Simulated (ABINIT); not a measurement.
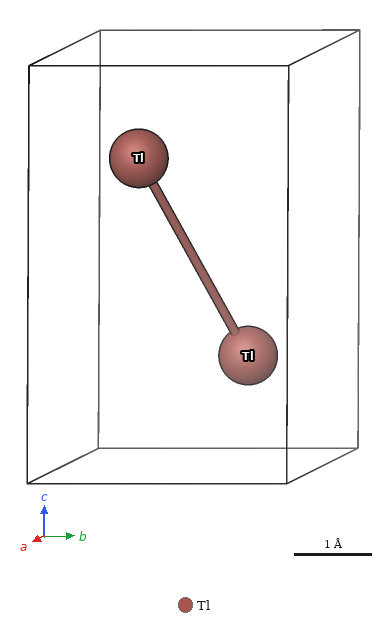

Figure 1. The structure (ball-and-stick view of the cell of the calculation, seen slightly off an axis). An atom can appear more than once, as a periodic image. Near neighbours in the periodic cell (some may lie outside the picture): Tl has 12 Tl at 3.35 to 3.52 Å.

# Phonon calculation of Tl (part 1 of 2)

System: Tl (P-1, 2 atoms in the cell).
Method: Kohn-Sham DFT of a periodic cell, PBE with D3(BJ), JTH PAW PBE v2.0 sp, no spin polarisation (ABINIT 10.8.3).

The structure derives from an entry of the Crystallography Open Database.

## Input
```
ndtset 2

pp_dirpath "./"
pseudos "Tl.GGA_PBE-JTH_sp.xml"

acell 3.3882824166 3.4755912446 5.5125565079 Angstrom
rprim
     0.9999314058     0.0082012054    -0.0083620538
    -0.4804819907     0.8769374145    -0.0108548438
    -0.0082166958    -0.0173774182     0.9998152386
ntypat 1
znucl 81
natom 2
typat 1 1
chkprim 0
chksymtnons 0
tolsym 1.0e-6
xred
            2/3            1/3            3/4
            1/3            2/3            1/4

ecut 11.0
pawecutdg 22.0
pawxcdev 0

ngkpt 12 12 6
nshiftk 1
shiftk 0.0 0.0 0.0

ixc 11
vdw_xc 7

nband 11
occopt 7
tsmear 0.00367493

nstep 80

prteig 0
prtebands 0
prtwf 0
prtden 0
prtpot 0

kptopt1 1
tolvrs1 1.0e-11
prtwf1 1
tolwfr1 1.0e-14
nbdbuf1 4
nline1 6

rfphon2 1
rfatpol2 1 2
rfdir2 1 1 1
getwfk2 1
kptopt2 2
nqpt2 1
qpt2 0.0 0.0 0.0
tolvrs2 1.0e-9
```

## File mrgddb.in
```
merged_DDB
Tl
2
runo_DS1_DDB
runo_DS2_DDB
```

## File anaddb.abi
```
ddb_filepath "merged_DDB"
output_file "anaddb.abo"
outdata_prefix "ana"
asr 1
chneut 0
dipdip 0
dieflag 0
enunit 0
eivec 1
nph1l 1
qph1l 0.0 0.0 0.0 1.0
```

Run as:
```bash
abinit run.abi > log 2>&1
mrgddb < mrgddb.in > mrgddb.log 2>&1
anaddb anaddb.abi > anaddb.log 2>&1
```

## The program's output
```
.Version 10.8.3 of ABINIT
 DATASET    1 : space group P-1 (#  2); Bravais aP (primitive triclinic)
================================================================================
 Values of the parameters that define the memory need for DATASET  1.
     intxc =       0    ionmov =       0      iscf =      17    lmnmax =       8
     lnmax =       4     mgfft =      32  mpssoang =       2    mqgrid =    3001
     natom =       2  nloc_mem =       2    nspden =       1   nspinor =       1
    nsppol =       1      nsym =       2    n1xccc =       1    ntypat =       1
    occopt =       7   xclevel =       2
       mpw =         688          nfft =       12800          nkpt =         436
 PAW method is used; the additional fine FFT grid is defined by:
   mgfftf=        45    nfftf =     40500
================================================================================
================================================================================

 DATASET    2 : space group P-1 (#  2); Bravais aP (primitive triclinic)
================================================================================
 Values of the parameters that define the memory need for DATASET  2 (RF).
     intxc =       0      iscf =       7    lmnmax =       8     lnmax =       4
     mgfft =      32  mpssoang =       2    mqgrid =    3001     natom =       2
  nloc_mem =       2    nspden =       1   nspinor =       1    nsppol =       1
      nsym =       2    n1xccc =       1    ntypat =       1    occopt =       7
   xclevel =       2
      nfft =       12800          nkpt =         436
================================================================================
================================================================================

--------------------------------------------------------------------------------
------------- Echo of variables that govern the present computation ------------
--------------------------------------------------------------------------------
 -outvars: echo values of preprocessed input variables --------
            acell      6.4029258046E+00  6.5679155779E+00  1.0417222054E+01 Bohr
              amu      2.04383300E+02
          chkprim           0
      chksymtnons           0
             ecut      1.10000000E+01 Hartree
           getwfk1          0
           getwfk2          1
             iscf1         17
             iscf2          7
                       outvar_i_n : Printing only first  50 k-points.
              ixc          11
           jdtset        1    2
                       outvar_i_n : Printing only first  50 k-points.
           kptopt1          1
           kptopt2          2
         kptrlatt       12    0    0      0   12    0      0    0    6
          kptrlen      6.25033323E+01
            natom           2
            nband          11
           nbdbuf1          4
           nbdbuf2          2
           ndtset           2
            ngfft          20      20      32
          ngfftdg          30      30      45
             nkpt         436
            nline1          6
            nline2          4
             nqpt1          0
             nqpt2          1
            nstep          80
             nsym           2
           ntypat           1
                       prtocc : prtvol=0, do not print more k-points.
           occopt           7
        optdriver1          0
        optdriver2          1
        pawecutdg      2.20000000E+01 Hartree
         pawxcdev           0
           prtden           0
        prtebands           0
           prteig           0
            prtwf1          1
            prtwf2          0
           rfphon1          0
           rfphon2          1
            rprim      9.9993140580E-01  8.2012054000E-03 -8.3620538000E-03
                      -4.8048199070E-01  8.7693741450E-01 -1.0854843800E-02
                      -8.2166958000E-03 -1.7377418200E-02  9.9981523860E-01
          spgroup           2
           tolsym      1.00000000E-06
           tolvrs1     1.00000000E-11
           tolvrs2     1.00000000E-09
           tolwfr1     1.00000000E-14
           tolwfr2     0.00000000E+00
           tsmear      3.67493000E-03 Hartree
            typat      1  1
           useylm           1
           vdw_xc           7
                       outvars : Printing only first  50 k-points.
           xangst      1.6680757501E+00  9.6263850016E-01  4.1021891669E+00
                       4.7202500064E-03  2.0172315000E+00  1.3432888334E+00
            xcart      3.1522063250E+00  1.8191231236E+00  7.7520140421E+00
                       8.9199797579E-03  3.8120150676E+00  2.5384480031E+00
             xred      6.6666666667E-01  3.3333333333E-01  7.5000000000E-01
                       3.3333333333E-01  6.6666666667E-01  2.5000000000E-01
            znucl       81.00000

================================================================================

 chkinp: Checking input parameters for consistency, jdtset=   1.

 chkinp: Checking input parameters for consistency, jdtset=   2.

================================================================================
== DATASET  1 ==================================================================

--- !DatasetInfo
iteration_state: {dtset: 1, }
dimensions: {natom: 2, nkpt: 436, mband: 11, nsppol: 1, nspinor: 1, nspden: 1, mpw: 688, }
cutoff_energies: {ecut:  11.0, pawecutdg:  22.0, }
electrons: {nelect:   6.00000000E+00, charge:   0.00000000E+00, occopt:   7.00000000E+00, tsmear:   3.67493000E-03, }
meta: {optdriver: 0, ionmov: 0, optcell: 0, iscf: 17, paral_kgb: 0, }
...

 Exchange-correlation functional for the present dataset will be:
  GGA: Perdew-Burke-Ernzerhof functional - ixc=11
  J.P.Perdew, K.Burke, M.Ernzerhof, PRL 77, 3865 (1996)

 Real(R)+Recip(G) space primitive vectors, cartesian coordinates (Bohr,Bohr^-1):
 R(1)=  6.4024866  0.0525117 -0.0535416  G(1)=  0.1555133  0.0852413  0.0027596
 R(2)= -3.1557652  5.7596509 -0.0712937  G(2)= -0.0013930  0.1728954  0.0029936
 R(3)= -0.0855951 -0.1810244 10.4152974  G(3)=  0.0007899  0.0016217  0.0960473
 Unit cell volume ucvol=  3.8566209E+02 bohr^3
 Angles (23,13,12)=  9.12688484E+01  9.09579818E+01  1.18240026E+02 degrees

 Coarse grid specifications (used for wave-functions):

 getcut: wavevector=  0.0000  0.0000  0.0000  ngfft=  20  20  32
         ecut(hartree)=     11.000   => boxcut(ratio)=   2.04209

 Fine grid specifications (used for densities):

 getcut: wavevector=  0.0000  0.0000  0.0000  ngfft=  30  30  45
         ecut(hartree)=     22.000   => boxcut(ratio)=   2.00188

--- Pseudopotential description ------------------------------------------------
- pspini: atom type   1  psp file is ./Tl.GGA_PBE-JTH_sp.xml
 Pseudopotential format is: paw10
 basis_size (lnmax)=  4 (lmn_size=  8), orbitals=   0   0   1   1
 Spheres core radius: rc_sph= 2.90164536
 Shapefunction is SIN type: shapef(r)=[sin(pi*r/rshp)/(pi*r/rshp)]**2
 Radius for shape functions =  2.20344523
 Compensation charge density is not taken into account in XC energy/potential

   2.79119257E+03                                ecore*ucvol(ha*bohr**3)
--------------------------------------------------------------------------------

================================================================================

--- !BeginCycle
iteration_state: {dtset: 1, }
solver: {iscf: 17, nstep: 80, nline: 6, wfoptalg: 10, }
tolerances: {tolwfr: 1.00E-14, tolvrs: 1.00E-11, }
...

     iter   Etot(hartree)      deltaE(h)  residm     nres2
 ETOT  1  -4.3515281143354    -4.352E+00 1.904E-01 1.396E-01
 ETOT  2  -4.4172973525683    -6.577E-02 1.625E-05 2.703E-03
 ETOT  3  -4.4171055484494     1.918E-04 2.862E-07 4.943E-04
 ETOT  4  -4.4170810179765     2.453E-05 1.253E-07 1.911E-05
 ETOT  5  -4.4170801106839     9.073E-07 6.586E-09 4.839E-08
 ETOT  6  -4.4170801061594     4.525E-09 2.065E-11 5.973E-09
 ETOT  7  -4.4170801055778     5.816E-10 1.532E-12 3.253E-10
 ETOT  8  -4.4170801055621     1.578E-11 1.003E-13 1.006E-11
 ETOT  9  -4.4170801055625    -4.139E-13 9.996E-15 1.021E-13

 At SCF step    9  max residual=  1.00E-14 < tolwfr=  1.00E-14 AND nres2   =  1.02E-13 < tolvrs=  1.00E-11 =>converged.

 Cartesian components of stress tensor (hartree/bohr^3)
  sigma(1 1)= -6.70064880E-05  sigma(3 2)= -1.78227602E-05
  sigma(2 2)= -3.93787951E-05  sigma(3 1)= -5.63333308E-06
  sigma(3 3)= -4.90016562E-05  sigma(2 1)=  8.36422868E-06

--- !ResultsGS
iteration_state: {dtset: 1, }
comment   : Summary of ground state results
lattice_vectors:
- [  6.4024866,   0.0525117,  -0.0535416, ]
- [ -3.1557652,   5.7596509,  -0.0712937, ]
- [ -0.0855951,  -0.1810244,  10.4152974, ]
lattice_lengths: [   6.40293,    6.56792,   10.41722, ]
lattice_angles: [ 91.269,  90.958, 118.240, ] # degrees, (23, 13, 12)
lattice_volume:   3.8566209E+02
convergence: {deltae: -4.139E-13, res2:  1.021E-13, residm:  9.996E-15, diffor: null, }
etotal    :  -4.41708011E+00
entropy   :   0.00000000E+00
fermie    :  -1.05516946E+00
cartesian_stress_tensor: # hartree/bohr^3
- [ -6.70064880E-05,   8.36422868E-06,  -5.63333308E-06, ]
- [  8.36422868E-06,  -3.93787951E-05,  -1.78227602E-05, ]
- [ -5.63333308E-06,  -1.78227602E-05,  -4.90016562E-05, ]
pressure_GPa:   1.5239E+00
xred      :
- [  6.6667E-01,   3.3333E-01,   7.5000E-01, Tl]
- [  3.3333E-01,   6.6667E-01,   2.5000E-01, Tl]
cartesian_forces: # hartree/bohr
- [  1.94874906E-04,  -5.59211174E-04,  -2.30869007E-04, ]
- [ -1.94874906E-04,   5.59211174E-04,   2.30869007E-04, ]
force_length_stats: {min:   6.35605116E-04, max:   6.35605116E-04, mean:   6.35605116E-04, }
...

 Integrated electronic density in atomic spheres:
 ------------------------------------------------
 Atom  Sphere_radius  Integrated_density
    1        2.90165          2.00119507
    2        2.90165          2.00119507

================================================================================

 ----iterations are completed or convergence reached----

 Mean square residual over all n,k,spin=   57.936E-16; max=  99.961E-16
 reduced coordinates (array xred) for    2 atoms
       0.666666666667      0.333333333333      0.750000000000
       0.333333333333      0.666666666667      0.250000000000
 rms dE/dt=  2.6761E-03; max dE/dt=  3.8194E-03; dE/dt below (all hartree)
    1      -0.001230679935      0.003819381075      0.002320018818
    2       0.001230679935     -0.003819381075     -0.002320018818

 cartesian coordinates (angstrom) at end:
    1      1.66807575010125     0.96263850015893     4.10218916691912
    2      0.00472025000639     2.01723150000226     1.34328883339292

 cartesian forces (hartree/bohr) at end:
    1      0.00019487490556    -0.00055921117386    -0.00023086900656
    2     -0.00019487490556     0.00055921117386     0.00023086900656
 frms,max,avg= 3.6696679E-04 5.5921117E-04   0.000E+00  0.000E+00  0.000E+00 h/b

 cartesian forces (eV/Angstrom) at end:
    1      0.01002087054994    -0.02875579473526    -0.01187176164155
    2     -0.01002087054994     0.02875579473526     0.01187176164155
 frms,max,avg= 1.8870191E-02 2.8755795E-02   0.000E+00  0.000E+00  0.000E+00 e/A
 length scales=  6.402925804603  6.567915577897 10.417222053522 bohr
              =  3.388282416600  3.475591244600  5.512556507900 angstroms
 Fermi (or HOMO) energy (hartree) =  -1.05517   Average Vxc (hartree)=  -0.35983
 Eigenvalues (hartree) for nkpt= 436  k points:
 kpt#   1, nband= 11, wtk=  0.00116, kpt=  0.0000  0.0000  0.0000 (reduced coord)
  -1.42661   -1.25315   -1.16023   -0.76093   -0.73217   -0.69104   -0.66047   -0.63691
  -0.57802   -0.56830   -0.43596
      occupation numbers for kpt#   1
   2.00000    2.00000    2.00000    0.00000    0.00000    0.00000    0.00000    0.00000
   0.00000    0.00000    0.00000
 prteigrs : prtvol=0 or 1, do not print more k-points.
```
